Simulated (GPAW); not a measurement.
# GdS: which magnetic order is lowest, part 2 of 2

Wanted: the moments of GdS and the energy of each order that was tried.

GPAW 26.7.0; PBE with U = 6 eV on Gd f; plane waves with GPAW's PAW setups, scalar-relativistic.

So far, largest spin moment in the augmentation sphere (μB): step 2 (run 1 (ferro +)) 6.98; step 3 (order 2, typed as antiferro q=(0,0,1/2) +-) 7.00.

**4. Run 3 (antiferro q=(0,1/2,1/2) +-)**

An opposed order shows whether the pairs that it reverses prefer unlike signs.

This order needs a doubled cell of 4 atoms. Its mesh is chosen so that both cells sample the same points.

order3.py reads:

```python
import json
import numpy as np
from ase import Atoms
from ase.parallel import paropen, parprint
from gpaw import GPAW

atoms = Atoms(['Gd', 'Gd', 'S', 'S'],
    cell=[[0.0, 2.7955984, 2.7955984],
         [5.59119679, 0.0, 5.59119679],
         [5.59119679, 2.7955984, 2.7955984]],
    scaled_positions=[[0.0, 0.0, 0.0],
         [0.0, 0.5, 0.0],
         [0.5, 0.0, 0.5],
         [0.5, 0.5, 0.5]],
    pbc=True,
    magmoms=[7.0, -7.0, 0.0, 0.0])
atoms.calc = GPAW(mode={'name': 'pw', 'ecut': 700},
    xc='PBE',
    kpts={'size': (8, 4, 8), 'gamma': True},
    occupations={'name': 'fermi-dirac', 'width': 0.05},
    convergence={'density': 1e-05, 'energy': 1e-05},
    maxiter=200,
    setups={'Gd': ':f,6.0'},
    symmetry={'tolerance': 1e-4},
    txt='order3.txt')
e = atoms.get_potential_energy(force_consistent=True)
res = {'free_energy': e, 'energy_sigma0': atoms.get_potential_energy(), 'fermi_energy': atoms.calc.get_fermi_level()}
res['moments'] = atoms.get_magnetic_moments().tolist()
res['total'] = atoms.get_magnetic_moment()
parprint('site moments (muB):', np.round(res['moments'], 3))
parprint(f"total moment: {res['total']:.3f} muB")
parprint(f'free energy: {e:.6f} eV')
atoms.calc.write('order3.gpw')
with paropen('results.json', 'w') as f:
    json.dump(res, f)
```

The run is started by

```
$ OMP_NUM_THREADS=1 mpirun -n 4 gpaw python order3.py > order3.log
```

The log of the run:

```text
UserWarning: The angles between your unit-cell vectors are 30.0, 54.7 and 60.0 degrees.  Results may be wrong!  Please Niggli-reduce your unit-cell so that the angles are closer to 90 degrees:

  from ase.build import niggli_reduce
  niggli_reduce(atoms)

[...]
|         21 |         7.558 |     1.000 |         7.558 |     1.000 |
|         22 |         7.558 |     1.000 |         7.558 |     1.000 |
[...]
|         29 |        11.914 |     0.000 |        11.914 |     0.000 |
|         30 |        13.135 |     0.000 |        13.135 |     0.000 |
|         31 |        13.751 |     0.000 |        13.751 |     0.000 |
|         32 |        15.151 |     0.000 |        15.151 |     0.000 |

No gap
No difference between direct/indirect transitions

[key lines of the parts left out:]
Free energy:     -43.503557
Converged in 13 steps
dipole moment: (-111.547200, -62.435096, -111.547200)  # |e|*Ang
Fermi level: 10.894
```

Hardware: 4 MPI ranks of Intel Xeon 6975P-C (Granite Rapids), shared host.

The program warns that the cell vectors are strongly skewed. A reduced cell would be the safer input.

Spin moment in the augmentation sphere by atom:

```
atom  spin moment in the augmentation sphere (μB)
 Gd1                                         6.97
 Gd2                                        -6.97
  S3                                         0.01
  S4                                        -0.01
```

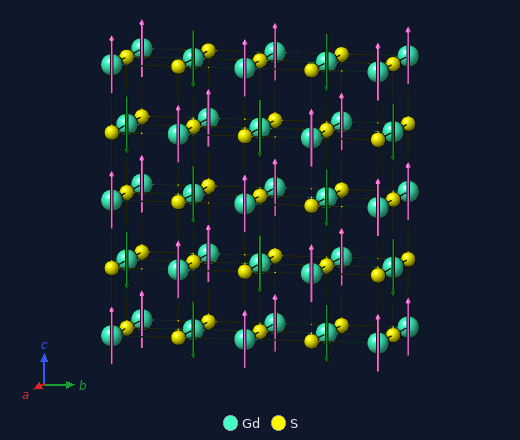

Spin moment in the augmentation sphere as arrows, the longest 6.97 μB. Up and down stand for the sign. Arrows give size and sign along the axis of quantisation, drawn up and down the page. The two directions have two colours. 1×2×2 conventional cells are drawn. Some periodic images of atoms are drawn too.

This step gave:

- magnetization: 0 μB
- final state: antiferromagnetic

It lies 4.21 meV a seeded atom under the first start, and its largest moment is 6.97 μB against 6.98 μB.

**5. Start 4: no spin polarisation**

This run holds no moments, which gives a state to set the others against.

nospin.py reads:

```python
import json
import numpy as np
from ase import Atoms
from ase.parallel import paropen, parprint
from gpaw import GPAW

atoms = Atoms(['Gd', 'S'],
    cell=[[0.0, 2.7955984, 2.7955984],
         [2.7955984, 0.0, 2.7955984],
         [2.7955984, 2.7955984, 0.0]],
    scaled_positions=[[0.0, 0.0, 0.0],
         [0.5, 0.5, 0.5]],
    pbc=True)
atoms.calc = GPAW(mode={'name': 'pw', 'ecut': 700},
    xc='PBE',
    kpts={'size': (8, 8, 8), 'gamma': True},
    occupations={'name': 'fermi-dirac', 'width': 0.05},
    convergence={'density': 1e-05, 'energy': 1e-05},
    maxiter=200,
    setups={'Gd': ':f,6.0'},
    symmetry={'tolerance': 1e-4},
    txt='nospin.txt')
e = atoms.get_potential_energy(force_consistent=True)
res = {'free_energy': e, 'energy_sigma0': atoms.get_potential_energy(), 'fermi_energy': atoms.calc.get_fermi_level()}
parprint(f'free energy: {e:.6f} eV')
atoms.calc.write('nospin.gpw')
with paropen('results.json', 'w') as f:
    json.dump(res, f)
```

The run is started by

```
$ OMP_NUM_THREADS=1 mpirun -n 4 gpaw python nospin.py > nospin.log
```

The log of the run:

```text
free energy: -10.910722 eV

--- nospin.txt ---
Input parameters:
  mode=PW(ecut=700),
  convergence={'density': 1e-05, 'energy': 1e-05},
  kpts=MonkhorstPack(size=(8, 8, 8), gamma=True),
  maxiter=200,
  occupations=Occupations(name='fermi-dirac', width=0.05),
  setups={'Gd': ':f,6.0'},
  symmetry=Symmetry(tolerance=0.0001),
  xc=XC(name='PBE')

Diagonalizing LCAO Hamiltonian
Converting LCAO to pw mode

[...]
|          0 |       -31.462 |     2.000 |
|        ... |               |           |
|          4 |        -4.191 |     2.000 |
|          5 |         7.227 |     2.000 |
|          6 |         7.227 |     2.000 |
|          7 |         7.227 |     2.000 |
[...]
|         15 |        12.051 |     0.000 |
|         16 |        14.213 |     0.000 |
|         17 |        14.213 |     0.000 |
|         18 |        14.213 |     0.000 |

No gap
No difference between direct/indirect transitions

[key lines of the parts left out:]
Free energy:     -10.910722
Converged in 16 steps
dipole moment: (-30.407241, -30.407241, -30.407241)  # |e|*Ang
Fermi level: 9.724
```

Numbers from this step:

- final state: non-magnetic (no spin polarisation)

It lies 10837 meV a seeded atom over the first start.

**6. Energies of the orders**

These are free energies at a smearing of 0.05 eV, so its entropy term is in the differences. They are divided by the number of seeded atoms, so that cells of unlike size compare. Wavevectors q in the names are fractions of the reciprocal vectors of the first run's cell.

Orders:

```
                     start        final state  typed order kept  energy over the lowest (meV a seeded atom)  largest site moment (μB)  net moment (μB a primitive cell)  mesh matched
                   ferro +      ferromagnetic               yes                                       23.17                     6.985                             7.212           yes
  antiferro q=(0,0,1/2) +-  antiferromagnetic               yes                                           0                     7.001                                 0           yes
antiferro q=(0,1/2,1/2) +-  antiferromagnetic               yes                                       18.96                     6.973                                 0           yes
      no spin polarisation       non-magnetic                 -                                       10860                         0                                 0           yes
```

**7. What came out**

```yaml
lowest_state_found: antiferromagnetic (typed antiferro q=(0,0,1/2) +-)
largest_site_moment: 7.00 μB
next_state: antiferromagnetic, 19.0 meV a seeded atom higher
run_without_spin_seeds_over_the_lowest: 10860 meV a seeded atom
```

**Reading.** The lowest state found is antiferromagnetic, reached from the start antiferro q=(0,0,1/2) +-, with moments up to 7.00 μB. The next state costs 19 meV a seeded atom. Under a U a spinless open shell is left with part-filled orbitals, which the U penalises, so its energy is no clean measure of what the moments gain. Only 4 starts are shown; other collinear patterns, canted and longer-period orders are not. The f shell is half filled, so the spin-only picture is fair.

[Logs and program files are shortened in this print: banners, set-up blocks, solver, clock and traceback lines can be left out without a mark of their own.]

[Logs are printed without paths, hosts, clocks, repeated set-up lines and the standing remarks that a program may print on its own settings, such as how far it seeks lower states.]

[Hosts, paths, dates, database ids (printed as entryN), source tags and the programs' standing remarks are cut or masked in the printed files.]

[Where a cell is said to come from a database of computed structures, the database is the Materials Project.]
